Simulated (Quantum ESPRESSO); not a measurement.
# Bands by layer and vacuum level of bilayer T-SnBr2, part 4 of 8

Wanted: the bands by layer, the work function or ionisation potential, and valence spectra of bilayer T-SnBr2.

Quantum ESPRESSO 7.5; DFT, PBEsol, plane waves, ultrasoft GBRV pseudopotentials, scalar-relativistic (the session's first sound run).

So far, gap on the k-mesh (eV): step 2 (the crystal that the slab is cut from) 1.83.

## 6. Bands by layer

The bands are solved at chosen points on the fixed potential, and their plane-wave coefficients give each state's share by layer.

bands.in

```
&control
  calculation = 'bands'
  prefix = 'pes'
  outdir = './tmp'
  pseudo_dir = './pp'
  verbosity = 'high'
/
&system
  ibrav = 0
  nat = 6
  ntyp = 2
  ecutwfc = 40.0
  ecutrho = 200.0
  occupations = 'smearing'
  nbnd = 40
  smearing = 'fd'
  degauss = 0.00147
/
&electrons
  conv_thr = 3.6e-08
  mixing_beta = 0.3
  electron_maxstep = 120
  mixing_mode = 'local-TF'
  diago_full_acc = .true.
/
ATOMIC_SPECIES
Br 79.9040 br_pbesol_v1.4.uspp.F.UPF
Sn 118.7100 sn_pbesol_v1.4.uspp.F.UPF
CELL_PARAMETERS angstrom
 4.329809940 0.000000000 0.000000000
 -2.164904970 3.749723650 0.000000000
 0.000000000 0.000000000 24.905508420
ATOMIC_POSITIONS crystal
Br 0.333333330 0.666666670 0.685465140
Sn 0.000000000 0.000000000 0.620422390
Br 0.666666670 0.333333330 0.555579300
Br 0.333333330 0.666666670 0.444420700
Sn 0.000000000 0.000000000 0.379577610
Br 0.666666670 0.333333330 0.314534860
K_POINTS crystal
48
 0.33333333 0.33333333 0.00000000 1
 0.31666667 0.31666667 0.00000000 1
 0.30000000 0.30000000 0.00000000 1
 0.28333333 0.28333333 0.00000000 1
 0.26666667 0.26666667 0.00000000 1
 0.25000000 0.25000000 0.00000000 1
 ! [... 40 more points ...]
 0.36666667 0.26666667 0.00000000 1
 0.35000000 0.30000000 0.00000000 1
```

Launch:

```bash
OMP_NUM_THREADS=1 mpirun -n 4 pw.x -nk 4 -in bands.in > bands.out
```

Log:

```text
[banner, memory and clock lines left out]
Program PWSCF v.7.5 starts

          URL

     Atomic positions and unit cell read from directory:
     ./tmp/pes.save/

     Message from routine setup:
     using ibrav=0 with symmetry is DISCOURAGED, use correct ibrav instead

     G-vector sticks info

     bravais-lattice index     =            0
     lattice parameter (alat)  =       8.1822  a.u.
     unit-cell volume          =    2728.7271 (a.u.)^3
     number of atoms/cell      =            6
     number of atomic types    =            2
     number of electrons       =        56.00
     number of Kohn-Sham states=           40
     kinetic-energy cutoff     =      40.0000  Ry
     charge density cutoff     =     200.0000  Ry
     Exchange-correlation= SLA  PW   PSX  PSC
                           (   1   4  10   8   0   0   0)

     celldm(1)=   8.182155  celldm(2)=   0.000000  celldm(3)=   0.000000
     celldm(4)=   0.000000  celldm(5)=   0.000000  celldm(6)=   0.000000

     crystal axes: (cart. coord. in units of alat)
               a(1) = (   1.000000   0.000000   0.000000 )
               a(2) = (  -0.500000   0.866025   0.000000 )
               a(3) = (   0.000000   0.000000   5.752102 )

     reciprocal axes: (cart. coord. in units 2 pi/alat)
               b(1) = (  1.000000  0.577351 -0.000000 )
               b(2) = (  0.000000  1.154701  0.000000 )
               b(3) = (  0.000000 -0.000000  0.173849 )

     PseudoPot. # 1 for Br read from file:
     ./pp/br_pbesol_v1.4.uspp.F.UPF
     Pseudo is Ultrasoft + core correction, Zval =  7.0
     Generated by new atomic code, or converted to UPF format
     Using radial grid of  879 points,  6 beta functions with:
                l(1) =   0
                l(2) =   0
                l(3) =   1
                l(4) =   1
                l(5) =   2
                l(6) =   2
     Q(r) pseudized with  8 coefficients,  rinner =    1.200   1.200   1.200
                                                       1.200   1.200

     PseudoPot. # 2 for Sn read from file:
     ./pp/sn_pbesol_v1.4.uspp.F.UPF
     Pseudo is Ultrasoft + core correction, Zval = 14.0
     Generated by new atomic code, or converted to UPF format
     Using radial grid of  891 points,  6 beta functions with:
                l(1) =   0
                l(2) =   0
                l(3) =   1
                l(4) =   1
                l(5) =   2
                l(6) =   2
     Q(r) pseudized with  8 coefficients,  rinner =    1.350   1.350   1.350
                                                       1.350   1.350

     atomic species   valence    mass     pseudopotential
     Br                7.00    79.90400     Br( 1.00)
     Sn               14.00   118.71000     Sn( 1.00)

     12 Sym. Ops., with inversion, found

                                    s                        frac. trans.

      isym =  1     identity

 cryst.   s( 1) = (     1          0          0      )
                  (     0          1          0      )
                  (     0          0          1      )

 cart.    s( 1) = (  1.0000000  0.0000000  0.0000000 )
                  (  0.0000000  1.0000000  0.0000000 )
                  (  0.0000000  0.0000000  1.0000000 )

      isym =  2     180 deg rotation - cart. axis [1,0,0]

 cryst.   s( 2) = (     1          0          0      )
                  (    -1         -1          0      )
                  (     0          0         -1      )

 cart.    s( 2) = (  1.0000000  0.0000000  0.0000000 )
                  (  0.0000000 -1.0000000  0.0000000 )
                  (  0.0000000  0.0000000 -1.0000000 )

      isym =  3     120 deg rotation - cryst. axis [0,0,1]

 cryst.   s( 3) = (     0          1          0      )
                  (    -1         -1          0      )
                  (     0          0          1      )

 cart.    s( 3) = ( -0.5000000 -0.8660258  0.0000000 )
                  (  0.8660250 -0.5000000  0.0000000 )
                  (  0.0000000  0.0000000  1.0000000 )

      isym =  4     120 deg rotation - cryst. axis [0,0,-1]

 cryst.   s( 4) = (    -1         -1          0      )
                  (     1          0          0      )
                  (     0          0          1      )

 cart.    s( 4) = ( -0.5000000  0.8660258  0.0000000 )
                  ( -0.8660250 -0.5000000  0.0000000 )
                  (  0.0000000  0.0000000  1.0000000 )

      isym =  5     180 deg rotation - cryst. axis [0,1,0]

 cryst.   s( 5) = (    -1         -1          0      )
[...]
cart.    s( 5) = ( -0.5000000 -0.8660258  0.0000000 )
[...]
isym =  6     180 deg rotation - cryst. axis [1,1,0]

 cryst.   s( 6) = (     0          1          0      )
[...]
cart.    s( 6) = ( -0.5000000  0.8660258  0.0000000 )
[...]
isym =  7     inversion

 cryst.   s( 7) = (    -1          0          0      )
[...]
cart.    s( 7) = ( -1.0000000  0.0000000  0.0000000 )
[...]
isym =  8     inv. 180 deg rotation - cart. axis [1,0,0]

 cryst.   s( 8) = (    -1          0          0      )
[...]
cart.    s( 8) = ( -1.0000000  0.0000000  0.0000000 )
[...]
isym =  9     inv. 120 deg rotation - cryst. axis [0,0,1]

 cryst.   s( 9) = (     0         -1          0      )
[...]
cart.    s( 9) = (  0.5000000  0.8660258  0.0000000 )
[...]
isym = 10     inv. 120 deg rotation - cryst. axis [0,0,-1]

 cryst.   s(10) = (     1          1          0      )
[...]
cart.    s(10) = (  0.5000000 -0.8660258  0.0000000 )
[...]
isym = 11     inv. 180 deg rotation - cryst. axis [0,1,0]

 cryst.   s(11) = (     1          1          0      )
                  (     0         -1          0      )
                  (     0          0          1      )

 cart.    s(11) = (  0.5000000  0.8660258  0.0000000 )
                  (  0.8660250 -0.5000000  0.0000000 )
                  (  0.0000000  0.0000000  1.0000000 )

      isym = 12     inv. 180 deg rotation - cryst. axis [1,1,0]

 cryst.   s(12) = (     0         -1          0      )
                  (    -1          0          0      )
                  (     0          0          1      )

 cart.    s(12) = (  0.5000000 -0.8660258  0.0000000 )
                  ( -0.8660250 -0.5000000  0.0000000 )
                  (  0.0000000  0.0000000  1.0000000 )

   Cartesian axes

     site n.     atom                  positions (alat units)
         1        Br     tau(   1) = (  -0.0000000   0.5773500   3.9428654  )
[...]
6        Br     tau(   6) = (  0.6666667  0.3333333  0.3145349  )

     number of k points=    48  Fermi-Dirac smearing, width (Ry)=  0.0015
                       cart. coord. in units 2pi/alat
        k(    1) = (   0.3333333   0.5773505   0.0000000), wk =   0.0416667
        k(    2) = (   0.3166667   0.5484830   0.0000000), wk =   0.0416667
        k(    3) = (   0.3000000   0.5196155   0.0000000), wk =   0.0416667
        k(    4) = (   0.2833333   0.4907480   0.0000000), wk =   0.0416667
        k(    5) = (   0.2666667   0.4618804   0.0000000), wk =   0.0416667
        k(    6) = (   0.2500000   0.4330129   0.0000000), wk =   0.0416667
        k(    7) = (   0.2333333   0.4041454   0.0000000), wk =   0.0416667
        k(    8) = (   0.2166667   0.3752779   0.0000000), wk =   0.0416667
        k(    9) = (   0.2000000   0.3464103   0.0000000), wk =   0.0416667
        k(   10) = (   0.1833333   0.3175428   0.0000000), wk =   0.0416667
        k(   11) = (   0.1666667   0.2886753   0.0000000), wk =   0.0416667
        k(   12) = (   0.1500000   0.2598077   0.0000000), wk =   0.0416667
        k(   13) = (   0.1333333   0.2309402   0.0000000), wk =   0.0416667
        k(   14) = (   0.1166667   0.2020727   0.0000000), wk =   0.0416667
        k(   15) = (   0.1000000   0.1732052   0.0000000), wk =   0.0416667
        k(   16) = (   0.0833333   0.1443376   0.0000000), wk =   0.0416667
[...]
cryst. coord.
[...]
k(   41) = (   0.4666667   0.0666667   0.0000000), wk =   0.0416667
        k(   42) = (   0.4500000   0.1000000   0.0000000), wk =   0.0416667
        k(   43) = (   0.4333333   0.1333333   0.0000000), wk =   0.0416667
        k(   44) = (   0.4166667   0.1666667   0.0000000), wk =   0.0416667
        k(   45) = (   0.4000000   0.2000000   0.0000000), wk =   0.0416667
        k(   46) = (   0.3833333   0.2333333   0.0000000), wk =   0.0416667
        k(   47) = (   0.3666667   0.2666667   0.0000000), wk =   0.0416667
        k(   48) = (   0.3500000   0.3000000   0.0000000), wk =   0.0416667

     Dense  grid:   130459 G-vectors     FFT dimensions: (  40,  40, 216)

     Smooth grid:    93489 G-vectors     FFT dimensions: (  36,  36, 192)

     Dynamical RAM for                 wfc:       7.11 MB

     Dynamical RAM for     wfc (w. buffer):       7.11 MB

     Dynamical RAM for           str. fact:       3.98 MB

     Dynamical RAM for           local pot:       0.00 MB

     Dynamical RAM for          nlocal pot:      19.21 MB

     Dynamical RAM for                qrad:       2.27 MB

     Dynamical RAM for          rho,v,vnew:      13.88 MB

     Dynamical RAM for           G-vectors:       8.18 MB

     Dynamical RAM for          h,s,v(r/c):       0.29 MB

     Dynamical RAM for          <psi|beta>:       0.07 MB

     Dynamical RAM for                 psi:      14.23 MB

     Dynamical RAM for                hpsi:      14.23 MB

     Dynamical RAM for                spsi:      14.23 MB

     Dynamical RAM for      wfcinit/wfcrot:      14.27 MB

     Dynamical RAM for           addusdens:      96.05 MB

     The potential is recalculated from file :
     ./tmp/pes.save/charge-density

     negative rho (up, down):  9.938E-05 0.000E+00
     Starting wfcs are   34 randomized atomic wfcs +    6 random wfcs

     Band Structure Calculation
     Davidson diagonalization with overlap

     Computing kpt #:     1  of    12 on this pool

     Computing kpt #:     2  of    12 on this pool

     Computing kpt #:     3  of    12 on this pool

     Computing kpt #:     4  of    12 on this pool

     Computing kpt #:     5  of    12 on this pool

     Computing kpt #:     6  of    12 on this pool

     Computing kpt #:     7  of    12 on this pool

     Computing kpt #:     8  of    12 on this pool

     Computing kpt #:     9  of    12 on this pool
     c_bands:  1 eigenvalues not converged

     Computing kpt #:    10  of    12 on this pool

     Computing kpt #:    11  of    12 on this pool

     Computing kpt #:    12  of    12 on this pool

     ethr =  6.43E-11,  avg # of iterations =111.4

     End of band structure calculation

          k = 0.3333 0.5774 0.0000 ( 11700 PWs)   bands (ev):

   -21.9886 -21.9886 -21.9884 -21.9884 -21.9758 -21.9757 -21.9652 -21.9652
   -21.9652 -21.9652 -15.3132 -15.3132 -15.2601 -15.2601  -7.8281  -7.7756
    -4.9628  -4.9628  -4.6380  -4.6380  -4.5027  -4.2209  -3.3322  -3.3322
    -2.8450  -2.8450  -1.5709  -1.2179   2.4559   2.4559   2.8738   2.8738
     3.0411   3.1851   5.5664   6.2500   6.2500   6.4112   6.6028   6.6028

          k = 0.3167 0.5485 0.0000 ( 11688 PWs)   bands (ev):

   -21.9898 -21.9897 -21.9873 -21.9873 -21.9758 -21.9758 -21.9661 -21.9661
   -21.9644 -21.9643 -15.3260 -15.3085 -15.2583 -15.2582  -7.8260  -7.7754
    -4.9657  -4.9596  -4.6433  -4.6393  -4.4776  -4.1999  -3.3738  -3.2909
    -2.8615  -2.8317  -1.5695  -1.2267   2.4467   2.4516   2.8404   2.8668
     3.0475   3.1944   5.5361   6.0807   6.3470   6.3745   6.5559   6.7218

          k = 0.3000 0.5196 0.0000 ( 11664 PWs)   bands (ev):

   -21.9907 -21.9907 -21.9862 -21.9861 -21.9760 -21.9759 -21.9669 -21.9668
   -21.9635 -21.9635 -15.3451 -15.3131 -15.2554 -15.2515  -7.8188  -7.7735
    -4.9719  -4.9479  -4.6525  -4.6322  -4.4168  -4.1441  -3.4170  -3.2503
    -2.8764  -2.8239  -1.5646  -1.2498   2.4131   2.4494   2.7836   2.8200
     3.0605   3.2080   5.4819   5.9043   6.2334   6.3198   6.6365   6.7667

          k = 0.2833 0.4907 0.0000 ( 11670 PWs)   bands (ev):

   -21.9915 -21.9914 -21.9851 -21.9851 -21.9762 -21.9762 -21.9676 -21.9676
[...]
k = 0.2667 0.4619 0.0000 ( 11654 PWs)   bands (ev):

[...]
k = 0.2500 0.4330 0.0000 ( 11650 PWs)   bands (ev):

[...]
k = 0.2333 0.4041 0.0000 ( 11630 PWs)   bands (ev):

[...]
k = 0.2167 0.3753 0.0000 ( 11624 PWs)   bands (ev):

[...]
k = 0.2000 0.3464 0.0000 ( 11636 PWs)   bands (ev):

[...]
k = 0.1833 0.3175 0.0000 ( 11634 PWs)   bands (ev):

[...]
k = 0.1667 0.2887 0.0000 ( 11646 PWs)   bands (ev):

[...]
k = 0.1500 0.2598 0.0000 ( 11648 PWs)   bands (ev):

[...]
k = 0.1333 0.2309 0.0000 ( 11660 PWs)   bands (ev):

[...]
k = 0.1167 0.2021 0.0000 ( 11653 PWs)   bands (ev):

[...]
k = 0.1000 0.1732 0.0000 ( 11657 PWs)   bands (ev):

[...]
k = 0.0833 0.1443 0.0000 ( 11663 PWs)   bands (ev):

[...]
k = 0.4667 0.3464 0.0000 ( 11678 PWs)   bands (ev):

[...]
k = 0.4500 0.3753 0.0000 ( 11672 PWs)   bands (ev):

[...]
k = 0.4333 0.4041 0.0000 ( 11672 PWs)   bands (ev):

[...]
k = 0.4167 0.4330 0.0000 ( 11674 PWs)   bands (ev):

[...]
k = 0.4000 0.4619 0.0000 ( 11660 PWs)   bands (ev):

[...]
k = 0.3833 0.4907 0.0000 ( 11674 PWs)   bands (ev):

[...]
k = 0.3667 0.5196 0.0000 ( 11674 PWs)   bands (ev):

[...]
-5.0314  -4.8844  -4.7040  -4.6082  -4.3969  -4.1511  -3.3888  -3.2680
    -2.8864  -2.8208  -1.5696  -1.2613   2.3695   2.4692   2.7307   2.8865
     3.0570   3.2301   5.3384   6.0340   6.1561   6.4952   6.7236   6.8140

          k = 0.3500 0.5485 0.0000 ( 11698 PWs)   bands (ev):

   -21.9898 -21.9898 -21.9873 -21.9872 -21.9758 -21.9758 -21.9661 -21.9661
   -21.9643 -21.9643 -15.3250 -15.3085 -15.2586 -15.2584  -7.8264  -7.7758
    -4.9885  -4.9361  -4.6611  -4.6265  -4.4738  -4.2007  -3.3673  -3.2961
    -2.8633  -2.8306  -1.5701  -1.2282   2.4313   2.4644   2.8229   2.8850
     3.0469   3.1979   5.5096   6.1397   6.2660   6.4166   6.5924   6.7195

     XML data file, pseudopotentials, collected wavefunctions

                                        0.00s GPU  (    1331 calls)
```

The job ended after 1.9 min (4 MPI ranks of AMD EPYC 9R14 (Zen 4), shared host; 7.6 min of CPU time).

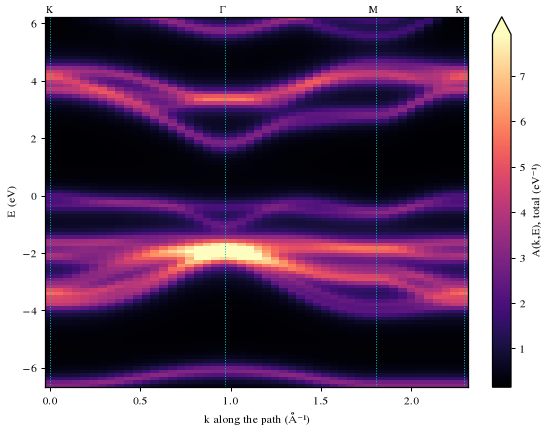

A(k,E), total over k along the path and E. Zero: valence-band maximum.

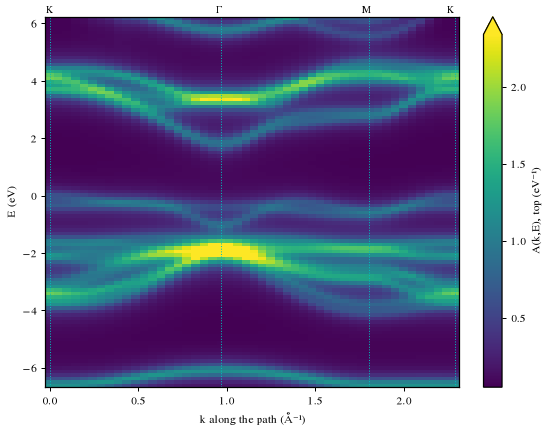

A(k,E), top over k along the path and E. Zero: valence-band maximum.

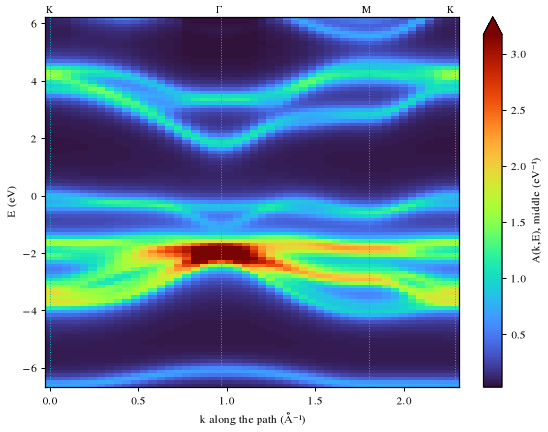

A(k,E), middle over k along the path and E. Zero: valence-band maximum.

Peaks of A(k,E) at the labelled points: for each region the eleven nearest the zero at most, each over 6 % of that point's highest, and the highest may be left out; weight and spread sum the levels within three half widths or 0.3 eV, so near peaks share levels. Peaks of the spectral function, the first 40 of 76 rows:

| point | weight on | E (eV) | A (1/eV) | weight near the peak | rms spread of levels (eV) |
| --- | --- | --- | --- | --- | --- |
| K | total | -6.57 | 3.18 | 2 | 0.026 |
| K | total | -3.69 | 4.638 | 5 | 0.188 |
| K | total | -3.39 | 5.615 | 6 | 0.259 |
| K | total | -2.11 | 3.936 | 4 | 0.244 |
| K | total | -1.63 | 3.853 | 4 | 0.244 |
| K | total | -0.33 | 2.176 | 2 | 0.177 |
| K | total | -0.03 | 2.136 | 2 | 0.177 |
| K | total | 3.71 | 4.114 | 5 | 0.24 |
| K | total | 4.13 | 5.293 | 6 | 0.275 |
| K | top | -6.57 | 1.227 | 0.774 | 0.026 |
| K | top | -3.41 | 1.829 | 1.816 | 0.247 |
| K | top | -2.11 | 1.283 | 1.208 | 0.242 |
| K | top | -1.63 | 1.073 | 1.208 | 0.242 |
| K | top | -0.33 | 0.683 | 0.616 | 0.176 |
| K | top | -0.03 | 0.644 | 0.616 | 0.176 |
| K | top | 3.69 | 1.547 | 1.822 | 0.237 |
| K | top | 4.13 | 1.869 | 2.122 | 0.272 |
| K | middle | -6.59 | 0.728 | 0.451 | 0.026 |
| K | middle | -3.71 | 1.963 | 1.948 | 0.201 |
| K | middle | -3.37 | 1.964 | 2.367 | 0.276 |
| K | middle | -2.09 | 1.372 | 1.583 | 0.24 |
| K | middle | -1.63 | 1.706 | 1.583 | 0.24 |
| K | middle | -0.33 | 0.811 | 0.769 | 0.176 |
| K | middle | -0.01 | 0.847 | 0.769 | 0.176 |
| K | middle | 3.71 | 1.022 | 1.355 | 0.243 |
| K | middle | 4.23 | 1.613 | 1.755 | 0.273 |
| Γ | total | -6.09 | 2.966 | 2 | 0.06 |
| Γ | total | -1.91 | 11.4 | 10 | 0.171 |
| Γ | total | -1.05 | 2.625 | 2 | 0.289 |
| Γ | total | -0.39 | 2.057 | 1 | 0 |
| Γ | total | 1.83 | 2.838 | 2 | 0.089 |
| Γ | total | 3.37 | 5.806 | 4 | 0.069 |
| Γ | total | 5.75 | 3.07 | 2 | 0.062 |
| Γ | top | -6.09 | 1.162 | 0.787 | 0.06 |
| Γ | top | -1.89 | 3.519 | 2.838 | 0.159 |
| Γ | top | -1.05 | 0.936 | 0.773 | 0.289 |
| Γ | top | -0.39 | 0.584 | 0.27 | 0 |
| Γ | top | 1.83 | 0.894 | 0.624 | 0.089 |
| Γ | top | 3.37 | 2.319 | 1.605 | 0.069 |
| Γ | top | 5.77 | 1.021 | 0.673 | 0.061 |

States with weight above 0.08 nearest the zero at K of the zone, within the window kept, -6.6 to 6.3 eV (levels that the program groups as degenerate share a row):

| E (eV) | weight, total | weight, top | weight, middle |
| --- | --- | --- | --- |
| -3.75 | 2.00 | 0.52 | 0.95 |
| -3.42 | 2.00 | 0.74 | 0.52 |
| -3.29 | 1.00 | 0.26 | 0.48 |
| -3.00 | 1.00 | 0.29 | 0.42 |
| -2.11 | 2.00 | 0.67 | 0.66 |
| -1.63 | 2.00 | 0.54 | 0.93 |
| -0.35 | 1.00 | 0.32 | 0.36 |
| 0.00 | 1.00 | 0.30 | 0.41 |
| 3.67 | 2.00 | 0.77 | 0.46 |
| 4.09 | 2.00 | 0.75 | 0.50 |

States with weight above 0.08 nearest the zero at Γ of the zone, within the window kept, -6.6 to 6.3 eV (levels that the program groups as degenerate share a row):

| E (eV) | weight, total | weight, top | weight, middle |
| --- | --- | --- | --- |
| -2.25 | 1.00 | 0.23 | 0.55 |
| -2.09 | 2.00 | 0.20 | 1.60 |
| -1.95 | 2.00 | 0.71 | 0.58 |
| -1.88 | 2.00 | 0.91 | 0.18 |
| -1.80 | 2.00 | 0.41 | 1.18 |
| -1.62 | 1.00 | 0.38 | 0.24 |
| -1.04 | 1.00 | 0.39 | 0.21 |
| -0.39 | 1.00 | 0.27 | 0.46 |
| 1.73 | 1.00 | 0.32 | 0.36 |
| 1.91 | 1.00 | 0.31 | 0.39 |

States with weight above 0.08 nearest the zero at M of the zone, within the window kept, -6.6 to 6.3 eV (levels that the program groups as degenerate share a row):

| E (eV) | weight, total | weight, top | weight, middle |
| --- | --- | --- | --- |
| -2.90 | 1.00 | 0.26 | 0.49 |
| -2.81 | 1.00 | 0.33 | 0.33 |
| -2.49 | 1.00 | 0.36 | 0.28 |
| -1.95 | 1.00 | 0.32 | 0.37 |
| -1.92 | 1.00 | 0.30 | 0.40 |
| -1.79 | 1.00 | 0.34 | 0.32 |
| -1.71 | 1.00 | 0.24 | 0.51 |
| -0.65 | 1.00 | 0.31 | 0.38 |
| -0.53 | 1.00 | 0.31 | 0.38 |
| 2.73 | 1.00 | 0.35 | 0.30 |

(Part 4 of 8 ends here.)

[Logs are printed without paths, hosts, clocks, repeated set-up lines and the standing remarks that a program may print on its own settings, such as how far it seeks lower states.]

[Hosts, paths, dates, database ids (printed as entryN), source tags and the programs' standing remarks are cut or masked in the printed files.]

[Maps of the electrostatic potential energy from the unnamed code leave out the sawtooth potential of an applied field or a dipole correction, so their vacuum need not be flat; work functions include it.]
